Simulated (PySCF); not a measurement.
## CuF₄ (charge −2): single-point calculation

- system: CuF₄, charge −2, multiplicity 2
- method: M06-2X/ANO-RCC-VDZ, UKS, sfX2C (PySCF 2.14.0)

The geometry comes from this level: GFN2-xTB.

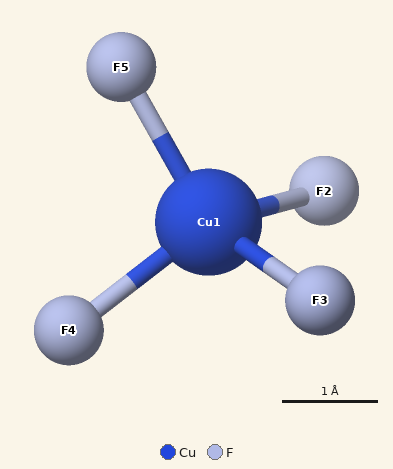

**Figure 1.** The structure as given in the input (ball-and-stick view, seen at a tilt; atoms are numbered from 1 in the order of the input). Sticks mark near contacts. Bond lengths as drawn: Cu–F 1.87 Å.

The input (job.py):
```python
from pyscf import gto, dft

mol = gto.Mole()
mol.atom = 'geometry.xyz'
mol.max_memory = 1860
mol.verbose = 4
mol.charge = -2
mol.spin = 1
mol.basis = 'ano-rcc-vdz'
mol.build()

mf = dft.UKS(mol, xc='m06-2x')
mf = mf.x2c()
mf.conv_tol = 1e-10
mf.grids.level = 4
mf.kernel()
if not mf.converged:
    mf = mf.newton().run(mf.mo_coeff, mf.mo_occ)

energy = mf.e_tot
print(f'total energy: {energy:.8f} hartree')
```

File geometry.xyz:
```
5
CuF4
Cu     0.000130     0.000000    -0.000060
F      1.729720    -0.032100     0.722000
F      0.025020     1.737980    -0.700560
F     -1.730530     0.015830     0.718330
F     -0.024340    -1.721720    -0.739710
```

Run as:
```bash
OMP_NUM_THREADS=1 python job.py
```

Output:
```
PySCF version 2.14.0

[INPUT] num. atoms = 5
[INPUT] num. electrons = 67
[INPUT] charge = -2
[INPUT] spin (= nelec alpha-beta = 2S) = 1
[INPUT] symmetry False subgroup None
[INPUT] Mole.unit = angstrom
[INPUT] Symbol           X                Y                Z      unit          X                Y                Z       unit  Magmom
[INPUT]  1 Cu     0.000130000000   0.000000000000  -0.000060000000 AA    0.000245664396   0.000000000000  -0.000113383567 Bohr   0.0
[INPUT]  2 F      1.729720000000  -0.032100000000   0.722000000000 AA    3.268697072183  -0.060660208599   1.364382261936 Bohr   0.0
[INPUT]  3 F      0.025020000000   1.737980000000  -0.700560000000 AA    0.047280947637   3.284306209972  -1.323866533825 Bohr   0.0
[INPUT]  4 F     -1.730530000000   0.015830000000   0.718330000000 AA   -3.270227750344   0.029914364552   1.357446967059 Bohr   0.0
[INPUT]  5 F     -0.024340000000  -1.721720000000  -0.739710000000 AA   -0.045995933872  -3.253579263186  -1.397849311602 Bohr   0.0

nuclear repulsion = 379.942094803161
number of shells = 11
number of NR pGTOs = 280
number of NR cGTOs = 63
basis = ano-rcc-vdz
ecp = {}

******** <class 'pyscf.x2c.sfx2c1e.sfX2C1eUKS'> ********
method = sfX2C1eUKS
initial guess = minao
damping factor = 0
level_shift factor = 0
DIIS = <class 'pyscf.scf.diis.CDIIS'>
diis_start_cycle = 1
diis_space = 8
diis_damp = 0
SCF conv_tol = 1e-10
SCF conv_tol_grad = None
SCF max_cycles = 50
direct_scf = True
direct_scf_tol = 1e-13
number electrons alpha = 34  beta = 33
XC library pyscf.dft.libxc version 7.0.0
    S. Lehtola, C. Steigemann, M. J.T. Oliveira, and M. A.L. Marques.,  SoftwareX 7, 1–5 (2018)
XC functionals = m06-2x
    Y. Zhao and D. G. Truhlar.,  Theor. Chem. Acc. 120, 215 (2008)
    Y. Zhao and D. G. Truhlar.,  Theor. Chem. Acc. 120, 215 (2008)
radial grids:
    Treutler-Ahlrichs [JCP 102, 346 (1995); DOI:10.1063/1.469408] (M4) radial grids

becke partition: Becke, JCP 88, 2547 (1988); DOI:10.1063/1.454033
pruning grids: <function nwchem_prune>
grids dens level: 4
symmetrized grids: False
atomic radii adjust function: <function treutler_atomic_radii_adjust>
small_rho_cutoff = 0

******** <class 'pyscf.x2c.sfx2c1e.SpinFreeX2CHelper'> ********
approx = 1e
xuncontract = 1
Set gradient conv threshold to 1e-05
tot grids = 145728
init E= -2054.00704703742
  alpha nocc = 34  HOMO = -0.160438090514518  LUMO = -0.0121908298577336
  beta  nocc = 33  HOMO = -0.194206972863549  LUMO = -0.160438090514516

WARN: HOMO -0.160438090514518 >= LUMO -0.160438090514516

cycle= 1 E= -2053.97872494755  delta_E= 0.0283  |g|= 1.73  |ddm|= 1.68
  alpha nocc = 34  HOMO = 0.148713810265857  LUMO = 0.358862365412746
  beta  nocc = 33  HOMO = 0.149550472352361  LUMO = 0.178792877592661
  HOMO = 0.149550472352  LUMO = 0.178792877593  gap/eV = 0.79573
cycle= 2 E= -2052.31522648469  delta_E= 1.66  |g|= 3.28  |ddm|= 2.06
  alpha nocc = 34  HOMO = 0.0338818511253018  LUMO = 0.355240996464674
  beta  nocc = 33  HOMO = 0.033370812074204  LUMO = 0.345315998796774
  HOMO = 0.0338818511253  LUMO = 0.345315998797  gap/eV = 8.47455
cycle= 3 E= -2054.64822131524  delta_E= -2.33  |g|= 0.232  |ddm|= 1.51
  alpha nocc = 34  HOMO = -0.0257246316371749  LUMO = 0.349239482535793
  beta  nocc = 33  HOMO = -0.0241160771645045  LUMO = 0.34494478072196
  HOMO = -0.0241160771645  LUMO = 0.344944780722  gap/eV = 10.04266
cycle= 4 E= -2054.65306904054  delta_E= -0.00485  |g|= 0.136  |ddm|= 0.156
  alpha nocc = 34  HOMO = -0.0117638882585944  LUMO = 0.377801862096871
  beta  nocc = 33  HOMO = -0.0118472530373869  LUMO = 0.350621081131498
  HOMO = -0.0117638882586  LUMO = 0.350621081131  gap/eV = 9.86100
cycle= 5 E= -2054.66013323342  delta_E= -0.00706  |g|= 0.0126  |ddm|= 0.0862
  alpha nocc = 34  HOMO = -0.0122500186556196  LUMO = 0.383595976836975
  beta  nocc = 33  HOMO = -0.0126177632692595  LUMO = 0.350567138321879
  HOMO = -0.0122500186556  LUMO = 0.350567138322  gap/eV = 9.87276
cycle= 6 E= -2054.66035742185  delta_E= -0.000224  |g|= 0.00346  |ddm|= 0.0333
  alpha nocc = 34  HOMO = -0.0125311270693933  LUMO = 0.382987492432803
  beta  nocc = 33  HOMO = -0.0134596205973341  LUMO = 0.350344116851474
  HOMO = -0.0125311270694  LUMO = 0.350344116851  gap/eV = 9.87434
cycle= 7 E= -2054.66037148416  delta_E= -1.41e-05  |g|= 0.000601  |ddm|= 0.00918
  alpha nocc = 34  HOMO = -0.0123890772827449  LUMO = 0.383101345947507
  beta  nocc = 33  HOMO = -0.0135046527520145  LUMO = 0.350308914435585
  HOMO = -0.0123890772827  LUMO = 0.350308914436  gap/eV = 9.86952
cycle= 8 E= -2054.66037221188  delta_E= -7.28e-07  |g|= 0.000273  |ddm|= 0.00166
  alpha nocc = 34  HOMO = -0.0123733055145863  LUMO = 0.383082017484241
  beta  nocc = 33  HOMO = -0.0135237158417338  LUMO = 0.350295978101284
  HOMO = -0.0123733055146  LUMO = 0.350295978101  gap/eV = 9.86873
cycle= 9 E= -2054.6603724434  delta_E= -2.32e-07  |g|= 0.000262  |ddm|= 0.000819
  alpha nocc = 34  HOMO = -0.0123691945303261  LUMO = 0.383074136022405
  beta  nocc = 33  HOMO = -0.0135301065185007  LUMO = 0.350291497961438
  HOMO = -0.0123691945303  LUMO = 0.350291497961  gap/eV = 9.86850
cycle= 10 E= -2054.66037260371  delta_E= -1.6e-07  |g|= 0.000221  |ddm|= 0.00058
  alpha nocc = 34  HOMO = -0.012359412568574  LUMO = 0.383089631458523
  beta  nocc = 33  HOMO = -0.0135274875296291  LUMO = 0.350288580247542
  HOMO = -0.0123594125686  LUMO = 0.350288580248  gap/eV = 9.86815
cycle= 11 E= -2054.66037324343  delta_E= -6.4e-07  |g|= 0.00018  |ddm|= 0.00268
  alpha nocc = 34  HOMO = -0.0123730690045396  LUMO = 0.38309148022261
  beta  nocc = 33  HOMO = -0.0135400764007287  LUMO = 0.350284261385498
  HOMO = -0.0123730690045  LUMO = 0.350284261385  gap/eV = 9.86841
cycle= 12 E= -2054.66037437771  delta_E= -1.13e-06  |g|= 5.79e-05  |ddm|= 0.00871
  alpha nocc = 34  HOMO = -0.0123645596635442  LUMO = 0.383096166478352
  beta  nocc = 33  HOMO = -0.013523059916468  LUMO = 0.350290145931368
  HOMO = -0.0123645596635  LUMO = 0.350290145931  gap/eV = 9.86834
cycle= 13 E= -2054.66037443382  delta_E= -5.61e-08  |g|= 4.38e-05  |ddm|= 0.002
  alpha nocc = 34  HOMO = -0.0123667529819076  LUMO = 0.383089744488524
  beta  nocc = 33  HOMO = -0.0135263102067047  LUMO = 0.350290608696643
  HOMO = -0.0123667529819  LUMO = 0.350290608697  gap/eV = 9.86841
cycle= 14 E= -2054.66037443624  delta_E= -2.42e-09  |g|= 6.39e-06  |ddm|= 0.000402
  alpha nocc = 34  HOMO = -0.0123668225121731  LUMO = 0.383089066721755
  beta  nocc = 33  HOMO = -0.0135264819089721  LUMO = 0.350290788153882
  HOMO = -0.0123668225122  LUMO = 0.350290788154  gap/eV = 9.86842
cycle= 15 E= -2054.66037443631  delta_E= -6.28e-11  |g|= 5.36e-06  |ddm|= 3.18e-05
  alpha nocc = 34  HOMO = -0.0123669559431456  LUMO = 0.383089268567315
  beta  nocc = 33  HOMO = -0.013526546266482  LUMO = 0.350290828332624
  HOMO = -0.0123669559431  LUMO = 0.350290828333  gap/eV = 9.86842
```

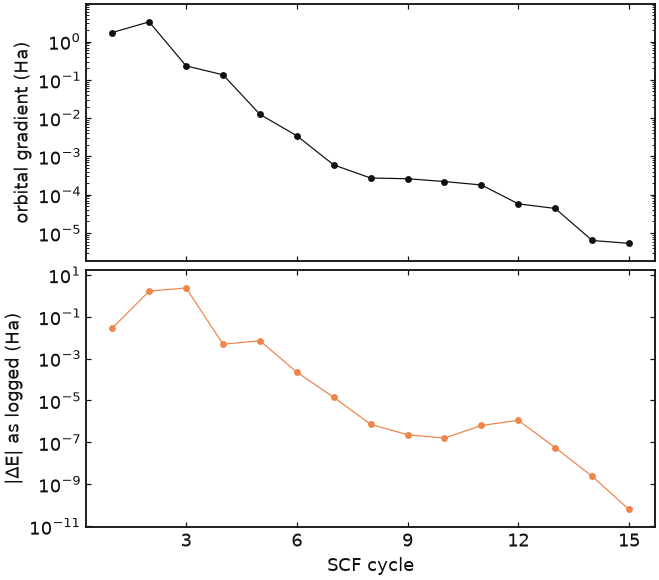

**Figure 2.** Convergence of the self-consistent field: orbital gradient and size of the energy change against the SCF cycle. The residual falls almost steadily, with no more than small rises.

```
Extra cycle  E= -2054.66037443634  delta_E= -3.27e-11  |g|= 6.34e-06  |ddm|= 1.16e-05
converged SCF energy = -2054.66037443634  <S^2> = 0.75197703  2S+1 = 2.001976
total energy: -2054.66037444 hartree
```

Key numbers:

| quantity | value |
| --- | --- |
| outcome | converged |
| total energy | −2054.660374 hartree |
| basis functions | 63 |
| ⟨S²⟩ | 0.752 |
| hardware | 1 thread of Arm Neoverse V2, 24 GiB of memory available, shared host |
| wall time | 68 s |
| peak memory | 0.4 GiB |

Remarks:

The record of the run, not the program, notes: dipole of an ion depends on the origin; logged alpha LUMO and gap are faulty.
